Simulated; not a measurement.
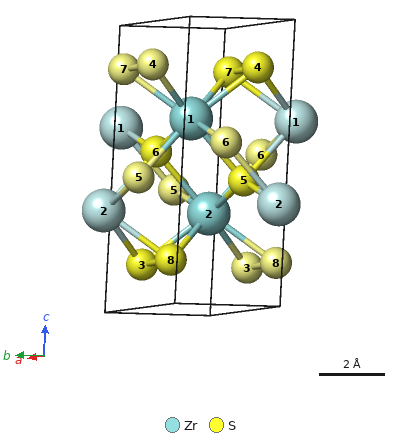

**Figure 1.** The structure (ball-and-stick view of the cell of the calculation, seen at an oblique angle; neighbours outside the cell are drawn fainter; atoms are numbered from 1 in the order of the input). Near neighbours in the crystal (not all of them lie inside the picture): Zr has 8 S at 2.59 to 2.68 Å; S has 1 S at 2.08 Å and 2 Zr at 2.59 Å; S has 4 Zr at 2.59 to 2.68 Å.

## Single-point calculation of ZrS$_{3}$

The run: single-point calculation of ZrS$_{3}$ (P2₁/m, 8 atoms in the cell). Method and program: DFT PBEsol, scalar-relativistic, plane waves, PAW, no spin polarisation.

The structure derives from a Materials Project entry. It belongs to a series of runs on one base structure; here: band edges sought over the zone. Figures and captions count atoms from 1; the log counts them from 0 in places.

**Input file**
```yaml
crystal:
  lattice:
    - [5.0487524354, 0.0, 0.0188270333]
    - [0.0, 3.5882848227, 0.0]
    - [-1.1248130988, 0.0, 8.8012143576]
  atoms:
    - { symbol: Zr, position: [0.2838026091, 0.75, 0.6561236035] }
    - { symbol: Zr, position: [0.7161973909, 0.25, 0.3438763965] }
    - { symbol: S, position: [0.8807909719, 0.75, 0.1659333205] }
    - { symbol: S, position: [0.1192090281, 0.25, 0.8340666795] }
    - { symbol: S, position: [0.2375856085, 0.25, 0.4439768668] }
    - { symbol: S, position: [0.7624143915, 0.75, 0.5560231332] }
    - { symbol: S, position: [0.5303025352, 0.25, 0.8303514804] }
    - { symbol: S, position: [0.4696974648, 0.75, 0.1696485196] }
basis:
  ecutwfc: 420
kpoints:
  mp_grid: { grid: [6, 8, 4] }
  band_path: { path: [VBM, CBM], npoints: 2 }
hamiltonian:
  xc: pbesol
scf:
  occupations: { method: gaussian, width: 0.02 }
output:
  forces: true
  stress: true
  eigenvalues: true
checkpoint:
  read: start.run
  write: ck
  compress: false
  write_wavefunctions: false
  write_every: 100000
```

Launch command:
```bash
dft run input.yaml --threads 2 --pin off --max-ram 5120MiB --backend cpu --events-out ev --progress --plain --runs-dir out
```

**The program's output**
```
Engine: dft, aarch64-unknown-linux-gnu
Pseudopotentials: kind: paw
Pseudopotential: Zr, paw, valence charge 12, recommended cutoff 420 eV (normal), Zr.paw
Pseudopotential: S, paw, valence charge 6, recommended cutoff 420 eV (normal), S.paw
Functional definition: PBEsol
  exchange = pbesol_x
  correlation = pbesol_c
Crystal: 8 atoms, lattice volume = 159.522 Å³
Basis set: ecut = 420 eV, 3083 PW (Γ), exchange–correlation on 72×48×120 points (8 copies of the dense FFT grid, shifted against one another)
Bands: 38, of which v1, the nominal top of the filled ones, is band 30 counted from 1 (29 counted from 0)
Symmetry: 4 space group operations
Space group: P21/m (ITA 11), of the structure as read, at distance tolerance 5.4e-5 Å
k-points: 70 of 192
Non-local potential: Zr, projectors of the file, l = 0: 3, l = 1: 2, l = 2: 2, l = 3: 2
Non-local potential: S, projectors of the file, l = 0: 2, l = 1: 2, l = 2: 2
PAW form: soft (Blöchl's): semilocal exchange-correlation on the pseudo side does not see the compensation charge
PAW frozen core: Zr, regenerated for the run's functional, and the local potential with it (the file was generated under x = pbe(κ = 0.804, μ = 0.2195149727645171), c = pbe(β = 0.06672455060314922))
PAW frozen core: S, regenerated for the run's functional, and the local potential with it (the file was generated under x = pbe(κ = 0.804, μ = 0.2195149727645171), c = pbe(β = 0.06672455060314922))
PAW one-centre angular grid: Zr, 590 points (default); XC on 64 Gauss nodes
PAW one-centre angular grid: S, 110 points (default); XC on 64 Gauss nodes
Initial density: read from a saved state, or passed on in memory by an earlier SCF of this step, an earlier step, the calling program or the single point that the run made first
Initial wavefunctions: pseudopotential atomic-orbital guess
Functional: x = pbesol(κ = 0.804, μ = 0.12345679012345678), c = pbesol(β = 0.046)
iter 1 solved again at ethr=1.11e-7 eV; its pass at ethr=3.10e-3 eV (dr2=6.65e-5 eV) is discarded
SCF iter   1: F=—  HF=-13576.968324 eV  |F-HF|=—  |Δ(HF+E_count)|=         —  Δρ=5.06e-7  dr2=7.88e-10  ethr=1.11e-7  ⟨swp⟩=3.0  Hψ=19653  notcnv=0
eigensolver tolerance schedule: the retry pair's looser diagonalisation over-reported the residual by 84327.85 of it (diagonalisation noise at an unbounded share of the residual, at the tolerance the schedule requests for it); recorded, not acted on — ethr = c·dr2/N_el stays at c = 1.0e-1
preconditioner: auto → Resta (q_TF=auto, 2.318 Å⁻¹)  ε∞=6.2  [insulator: Δε(μ)=0.894 eV  Ē_g=8.560 eV  σ=0.020 eV  W_gap=1.00  n_scr=38 (ndim 8)  ℏωp=19.5 eV  f_vac=0.005  D(μ)=0.00/eV (n_scr^D=0)  ε∞_Penn≈6.2]
SCF iter   2: F=-13576.968324 eV  HF=-13576.968324 eV  |F-HF|=2.93e-10  |Δ(HF+E_count)|=   2.70e-8  Δρ=3.12e-7  dr2=3.62e-10  ethr=1.31e-12  ⟨swp⟩=6.3  Hψ=10337  notcnv=0
SCF 1 converged in 2 iterations: F = -13576.968324 eV  dr2 = 3.62e-10
  greatest PAW one-centre occupation: 0.996 electrons in one spin orbital (limit 2), on the Zr atom at site 1 (counted from 0), in its partial waves of l = 0
NSCF: frozen V_eff on 80 k-points
NSCF: frozen V_eff on 80 k-points
NSCF: frozen V_eff on 80 k-points
NSCF: frozen V_eff on 80 k-points
NSCF: frozen V_eff on 58 k-points
NSCF: frozen V_eff on 34 k-points
NSCF: frozen V_eff on 12 k-points
NSCF: frozen V_eff on 20 k-points
NSCF: frozen V_eff on 12 k-points
NSCF: frozen V_eff on 20 k-points
NSCF: frozen V_eff on 13 k-points
NSCF: frozen V_eff on 5 k-points
NSCF: frozen V_eff on 13 k-points
NSCF: frozen V_eff on 5 k-points
NSCF: frozen V_eff on 4 k-points
NSCF: frozen V_eff on 4 k-points
NSCF: frozen V_eff on 2 k-points
NSCF: frozen V_eff on 3 k-points
SCF converged after 2 iterations
Free energy (F): -13576.968324 eV
Harris-Foulkes:  -13576.968324 eV  (|F-HF|=2.93e-10)
Internal energy: -13576.968324 eV  (E = F + TS)
E sigma→0 (E₀):  -13576.968324 eV
Fermi energy:    8.475619 eV
--- Per-component energies (eV) ---
  E_band       = -268.183281
  E_kinetic    = 1312.092292
  E_local      = -2835.219045  (includes V_loc(G=0)·N_el)
  E_nonlocal   = 332.377682
  E_hartree    = 1012.122198
  E_xc         = -901.647360
  E_vxc        = -910.120830  (∫ρ·V_xc dr)
  E_paw        = -9304.090533  (= ΣΔE_a)
  E_vpaw       = -191.557225  (= ΣTr[D̂ρ^β])
  E_aug_tail   = 0.000055  (compensation charges beyond the density's cutoff)
  E_ewald      = -3193.306750
  E_core_change = 0.703137  (= ΣΔE_core)
  E_smearing   = -0.000000  (= −TS)
  E_closure    = 0.000000  (closes the sum)
  Σ components = -13576.968324   (vs F -13576.968324, Δ=0.00e0)
--- Forces (eV/Å), atoms counted from 1 ---
  atom   1  Zr    -0.00689696     0.00000000    -0.00358054
  atom   2  Zr     0.00689696    -0.00000000     0.00358054
  atom   3  S      0.00085078     0.00000000     0.00358951
  atom   4  S     -0.00085078    -0.00000000    -0.00358951
  atom   5  S      0.00139743    -0.00000000     0.00068453
  atom   6  S     -0.00139743     0.00000000    -0.00068453
  atom   7  S      0.00714434     0.00000000     0.00686910
  atom   8  S     -0.00714434    -0.00000000    -0.00686910
  max |Σ_I F_I| component: 8.67e-19 eV/Å
--- Stress (GPa, compression-positive) ---
        1.001703      -0.000000       0.008070
       -0.000000       1.008650      -0.000000
        0.008070      -0.000000       0.997927
  P = ⅓ Tr σ = 1.0028 GPa (10.028 kbar)
--- Band table (eV; the first three rows and the last of 70) ---
  k-point 0: bands = ["-40.4163", "-40.4122", "-18.6636", "-18.6088", "-18.4883", "-18.4750", "-18.4299", "-18.3944", "-7.1205", "-6.7450", "-4.5508", "-3.3836", "-2.0721", "-2.0189", "1.9401", "2.3092", "3.3672", "3.4322", "3.5138", "4.4050", "4.6407", "5.4612", "5.9548", "6.9873", "7.4338", "7.4473", "7.4846", "7.6018", "7.8798", "7.9419", "9.0089", "9.4798", "11.4383", "11.4913", "11.9218", "12.1724", "12.1964", "12.2210"]
  k-point 1: bands = ["-40.4163", "-40.4122", "-18.6634", "-18.6090", "-18.4883", "-18.4750", "-18.4299", "-18.3944", "-7.0808", "-6.7970", "-4.5322", "-3.3833", "-2.0741", "-2.0166", "1.9970", "2.3168", "2.7674", "3.4954", "4.0983", "4.4202", "4.6115", "5.5260", "5.9936", "6.7939", "7.3140", "7.4570", "7.5905", "7.5923", "7.8472", "7.8993", "8.9518", "9.5467", "11.4580", "11.4878", "11.8516", "12.0525", "12.1931", "12.2134"]
  k-point 2: bands = ["-40.4163", "-40.4122", "-18.6632", "-18.6092", "-18.4883", "-18.4750", "-18.4298", "-18.3944", "-7.0176", "-6.8722", "-4.5139", "-3.3831", "-2.0761", "-2.0145", "2.1275", "2.2743", "2.4729", "3.4958", "4.4145", "4.4409", "4.5775", "5.6879", "6.0331", "6.4757", "7.2867", "7.4696", "7.5758", "7.6285", "7.8215", "7.8564", "8.9224", "9.5877", "11.4784", "11.4787", "11.8212", "11.9718", "12.1701", "12.1962"]
  k-point 69: bands = ["-40.3999", "-40.3999", "-18.7510", "-18.7510", "-18.5737", "-18.5737", "-18.3938", "-18.3938", "-6.3845", "-6.3845", "-3.5397", "-3.5397", "-2.8070", "-2.8070", "2.7542", "2.7542", "4.0935", "4.0935", "4.5246", "4.5246", "4.8994", "4.8994", "5.1650", "5.1650", "5.8841", "5.8841", "6.4058", "6.4058", "6.8747", "6.8747", "9.5361", "9.5361", "11.2730", "11.2730", "11.5723", "11.5723", "12.2143", "12.2143"]
```

**Results in brief**

| quantity | value |
| --- | --- |
| outcome | converged |
| space group (tolerance 0.01 Å) | P2₁/m (11) |
| electrons treated | 60 |
| free energy | −13576.9683 eV |
| Fermi energy | 8.476 eV |
| gap on the k-point mesh | 0.89 eV |
| gap on the band path | 0.89 eV |
| pressure | 1.00 GPa |
| largest force (length of the vector) | 0.010 eV/Å |
| hardware | 2 threads of Arm Neoverse V1, 24 GiB of memory available, shared host |
| wall time | 44 s (CPU time 87 s) |
| peak memory | 0.59 GiB |
